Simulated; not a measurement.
# G0W0 on several functionals: SnO2 (Pnnm), part 2 of 2

One-shot GW is not self-consistent; how far does the start matter for SnO2 (Pnnm)?

G0W0 on several functionals, plane waves, PAW. Known limits of the many-body steps: not at the basis limit; no spin-orbit coupling; coarse k mesh.

So far. Step 2 (G0W0 on LDA): The gap on the mesh goes from 0.68 eV to 1.92 eV, a correction of +1.24 eV. Between the two edge states, bare exchange in place of the xc potential would open the gap by 8.62 eV, and correlation takes back 7.38 eV.

In doubt: masses and optical values from hybrid runs of this build are listed as unsure (step 4), which bears on the screening that GW takes from such a start.

## (3) G0W0 on PBE

The same correction from a different start measures what one shot leaves open.

This step: G0W0 on PBE, plane waves, PAW.

input.yaml

```yaml
crystal:
  lattice:
    - [4.788004, 0.0, 0.0]
    - [0.0, 4.866582, 0.0]
    - [0.0, 0.0, 3.240898]
  atoms:
    - { symbol: Sn, position: [0.5, 0.5, 0.5] }
    - { symbol: Sn, position: [0.0, 0.0, 0.0] }
    - { symbol: O, position: [0.291855, 0.321042, 0.0] }
    - { symbol: O, position: [0.791855, 0.178958, 0.5] }
    - { symbol: O, position: [0.208145, 0.821042, 0.5] }
    - { symbol: O, position: [0.708145, 0.678958, 0.0] }
kpoints:
  mp_grid: { grid: [4, 4, 4] }
hamiltonian:
  xc: pbe
scf:
  occupations: { method: fixed }
gw:
  n_empty_bands: 485
  ecut_chi: 200.0
  qp_bands: [v2, c2]
  qp_kpoints: band_edges
  screening: { model: contour_deformation }
```

The run is started by

```console
> dft run input.yaml --threads 3 --pin off --max-ram 64512MiB --backend cuda --events-out ev --progress --plain --runs-dir out --devices 1 --max-vram 24GiB  # rebuilt from the run's record
```

Numbers of over 12 decimals in the logs are rounded to 6 here.

The log of the run:

```text
GPUs: using 1 of 1 available (devices: 1).
[...]
GPU FFT provider: cuFFT
GPU libraries: cuBLAS 13.8.2, cuFFT 12.4.0, cuSOLVER 12.3.4
Crystal: 6 atoms, lattice volume = 75.517 Å³
Basis set: ecut = 420 eV, 1479 PW (Γ)
Bands: 32, of which v1, the nominal top of the filled ones, is band 26 counted from 1 (25 counted from 0)
Symmetry: 8 space group operations
[...]
k-points: 27 of 64
[...]
GPU buffer pool allocated for 31104 grid points (all kernels)
[...]
SCF iter   1: F=—  HF=-14317.943911 eV  |F-HF|=—  |Δ(HF+E_count)|=         —  Δρ=1.30e-3  dr2=5.39e-4  ethr=1.77e-3  ⟨swp⟩=4.0  Hψ=3374  notcnv=0  defer=108
[...]
SCF iter   6: F=-14317.945827 eV  HF=-14317.945827 eV  |F-HF|=1.43e-9  |Δ(HF+E_count)|=   9.95e-8  Δρ=2.03e-6  dr2=2.66e-9  ethr=1.17e-10  ⟨swp⟩=7.1  Hψ=3890  notcnv=0
SCF 1 converged in 6 iterations: F = -14317.945827 eV  dr2 = 2.66e-9
[...]
NSCF: frozen V_eff on 27 k-points, pencils in batches of 32, up to order 128
[...]
NSCF: frozen V_eff on 27 k-points
G₀W₀ screening: q 1/27
[... further progress lines ...]
SCF converged after 6 iterations
Free energy (F): -14317.945827 eV
[...]
Internal energy: -14317.945827 eV  (E = F + TS)
E sigma→0 (E₀):  -14317.945827 eV
Fermi energy:    8.635400 eV
[...]
--- Band table (eV; the first three rows and the last of 27) ---
  k-point 0: bands = [... 22 lower, 7.5120, 8.0203, 8.0267, 8.6354, 9.4405, 14.3882, 14.7342, 14.8904, ... 2 higher]
[...]
0    25      8.0267   -26.2371     4.7704   -20.6703  0.7218     7.1917     7.2302  root
     0    26      8.6354   -26.4294     4.7515   -20.8497  0.7278     7.7763     7.8072  root
     0    27      9.4405   -15.1814    -2.9863   -18.5237  0.7955     9.7987     9.7964  root
     0    28     14.3882   -12.4348    -4.9173   -18.0933  0.7678    15.1437    15.1293  root
     1    25      7.9868   -26.4386     4.9021   -20.6979  0.7202     7.1104     7.1480  root
     1    26      8.2553   -26.4254     5.2337   -20.2714  0.7177     7.3042     7.3350  root
     1    27     11.9786   -15.9156    -3.6558   -20.2625  0.7773    12.6843    12.6697  root
     1    28     15.0521   -14.1111    -5.1826   -20.2457  0.7505    16.0292    16.0041  root
[...]
2    27     14.2857   -14.8326    -4.8375   -20.6067  0.7609    15.2537    15.2223  root ?
     2    28     14.2857   -14.8326    -4.8375   -20.6067  0.7609    15.2537    15.2223  root ?
     3    25      8.0496   -26.3317     4.8121   -20.7141  0.7215     7.2034     7.2441  root ?
     3    26      8.3346   -26.3628     5.0825   -20.3902  0.7205     7.4101     7.4446  root ?
[...]
16    27     13.4672   -14.6851    -4.4814   -19.9796  0.7694    14.3035    14.2802  root ?
    16    28     13.4672   -14.6851    -4.4814   -19.9796  0.7694    14.3035    14.2802  root ?
[...]
22    27     13.4482   -14.6920    -4.4735   -19.9763  0.7727    14.2859    14.2590  root ?
    22    28     13.4482   -14.6920    -4.4735   -19.9763  0.7727    14.2859    14.2590  root ?
    26    25      7.9792   -26.5194     5.3561   -20.2359  0.7148     7.0104     7.0519  root
    26    26      7.9792   -26.5194     5.3561   -20.2359  0.7148     7.0104     7.0519  root
    26    27     13.0751   -13.4591    -4.4057   -18.6009  0.7868    13.8307    13.8113  root
    26    28     13.0751   -13.4591    -4.4057   -18.6009  0.7868    13.8307    13.8113  root
```

The job ended after 40 s (1 × NVIDIA H100 80GB HBM3 (shared by 3 runs) with 3 threads of AMD EPYC 7R13 (Zen 3), shared host; peak memory 2.6 GiB; 64 s of CPU time).

Numbers from this step:

```yaml
bands_summed: 511
rpa_eps_infinity_on_this_mesh_eigenvalues: 5.179, 5.409, 5.441
plane_waves_in_the_screening_matrix: 495
q_points_in_the_mesh: 64
g0w0_gap_on_the_mesh: 1.989 eV
k_of_the_valence_top: 0, 0, 0
k_of_the_conduction_bottom: 0, 0, 0
starting_gap_on_the_mesh: 0.8051 eV
z_at_the_valence_top: 0.7278
z_at_the_conduction_bottom: 0.7955
least_direct_g0w0_gap_on_the_computed_points: 1.989 eV
```

Against the run with 4×4×4 mesh, 485 empty bands, screening to 200 eV on LDA, the gap moves by +0.07 eV, while the start moved by +0.12 eV.

## (4) G0W0 on HSE06

This step: G0W0 on HSE06, plane waves, PAW.

Changes to input.yaml since step 3:

```diff
@@ -15,3 +15,3 @@
 hamiltonian:
-  xc: pbe
+  xc: hse06
 scf:
```

The log of the run:

```text
GPUs: using 1 of 1 available (devices: 1).
[...]
davidson cushion auto → on  (no smearing: the cushion is to keep the highest requested band from converging to the state above it; pin scf.eigensolver.cushion to override)
[...]
GPU FFT provider: cuFFT
GPU libraries: cuBLAS 13.8.2, cuFFT 12.4.0, cuSOLVER 12.3.4
Crystal: 6 atoms, lattice volume = 75.517 Å³
Basis set: ecut = 420 eV, 1479 PW (Γ)
[...]
1    27     12.4377   -15.0290    -3.6754   -19.2881  0.8244    13.0238    13.0214  root
     1    28     15.8869   -13.4507    -4.7904   -18.8629  0.8070    16.5134    16.5088  root
[...]
26    25      6.5840   -26.5391     4.6394   -21.6671  0.7712     6.3507     6.3514  root
    26    26      6.5840   -26.5391     4.6394   -21.6671  0.7712     6.3507     6.3514  root
    26    27     13.6633   -12.7467    -4.2291   -17.5064  0.8329    14.1960    14.1939  root
    26    28     13.6633   -12.7467    -4.2291   -17.5064  0.8329    14.1960    14.1939  root
[key lines of the parts left out:]
Free energy (F): -14325.403783 eV
Fermi energy:    7.337955 eV
```

Wall time 87 s (1 × NVIDIA H100 80GB HBM3 (shared by 3 runs) with 3 threads); peak memory 3 GiB; 1.9 min of CPU time.

Numbers from this step:

```
bands summed                                 : 511
RPA ε∞ on this mesh (eigenvalues)            : 3.537, 3.566, 3.928
plane waves in the screening matrix          : 495
G0W0 gap on the mesh                         : 2.993 eV
k of the valence top                         : 0, 0, 0
k of the conduction bottom                   : 0, 0, 0
starting gap on the mesh                     : 2.427 eV
least direct G0W0 gap on the computed points : 2.993 eV
```

Against the run with 4×4×4 mesh, 485 empty bands, screening to 200 eV on PBE, the gap moves by +1.00 eV, while the start moved by +1.62 eV.

## (5) Side by side

All on the 4×4×4 mesh with 485 empty bands and screening to 200 eV. Times are wall times on 1 × NVIDIA H100 80GB HBM3 (shared by 3 runs) with 3 threads of AMD EPYC 7R13 (Zen 3), shared host, good to a factor of about two.

| start | starting gap (eV) | shift (eV) | G0W0 gap (eV) | RPA ε∞ (harmonic mean) | Z (valence, conduction) | time |
| --- | --- | --- | --- | --- | --- | --- |
| LDA | 0.68 | +1.24 | 1.92 | 5.70 | 0.72, 0.79 | 24 s |
| PBE | 0.81 | +1.18 | 1.99 | 5.34 | 0.73, 0.80 | 40 s |
| HSE06 | 2.43 | +0.57 | 2.99 | 3.67 | 0.78, 0.84 | 87 s |

How the two edges are built up, in eV (the quasiparticle level is the starting level plus Σx plus Σc less Vxc):

| run | edge | start | Σx | Σc | Vxc | Z | QP |
| --- | --- | --- | --- | --- | --- | --- | --- |
| LDA | valence top | 8.25 | -26.10 | 4.53 | -20.91 | 0.72 | 7.59 |
| LDA | conduction bottom | 8.93 | -15.70 | -2.85 | -19.13 | 0.79 | 9.51 |
| PBE | valence top | 8.64 | -26.43 | 4.75 | -20.85 | 0.73 | 7.81 |
| PBE | conduction bottom | 9.44 | -15.18 | -2.99 | -18.52 | 0.80 | 9.80 |
| HSE06 | valence top | 7.34 | -26.99 | 4.47 | -22.33 | 0.78 | 7.15 |
| HSE06 | conduction bottom | 9.76 | -13.72 | -3.49 | -17.59 | 0.84 | 10.15 |

For a hybrid start, Vxc holds its share of exact exchange.

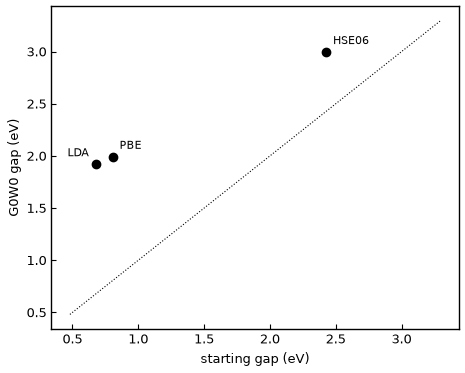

G0W0 gap against starting gap; on the dotted line the correction would vanish.

## (6) Outcome

* G0W0@LDA: 1.92 eV (start 0.68 eV)
* G0W0@PBE: 1.99 eV (start 0.81 eV)
* G0W0@HSE06: 2.99 eV (start 2.43 eV)
* known limits: not at the basis limit; no spin-orbit coupling; coarse k mesh

What this shows: The starting gaps span 1.75 eV and the G0W0 gaps 1.08 eV. Between LDA and HSE06, 1.08 eV of the 1.75 eV survives, 62 %. HSE06 screens less than LDA (ε∞ 3.67 against 5.70). Of the 1.08 eV by which its G0W0 gap is higher, the correlation part gives −0.58 eV, and exchange with the one-particle terms, which follow the orbitals, +1.65 eV. The smallest correction, +0.57 eV, is on HSE06, the start nearest to reproducing itself. Bands and cutoff are finite, so the gap is not at the basis limit. The miss can reach some tenths of an eV and take either sign; the mesh is an error of its own. The 4×4×4 mesh is coarse for this cell (its supercell is 13 Å along the shortest edge). The RPA ε∞ on it, from the LDA start, is 5.39, 5.86 and 5.89; such meshes misread the long-range screening, most where the gap is narrow. The many-body steps are scalar-relativistic: spin-orbit coupling is not in them.

[Paths, hosts, dates, memory and timing lines, banners, echoed tables and standing remarks are left out of the program output.]

[Logs are printed without paths, hosts, clocks, repeated set-up lines and the standing remarks that a program may print on its own settings, such as how far it seeks lower states.]

[Runs of the session that timed out or met a known fault of the program may be left out.]

[Cells called generated may have been cut or substituted from an entry of the Crystallography Open Database or the Materials Project.]

[Hosts, paths, dates, database ids (printed as entryN), source tags and the programs' standing remarks are cut or masked in the printed files.]
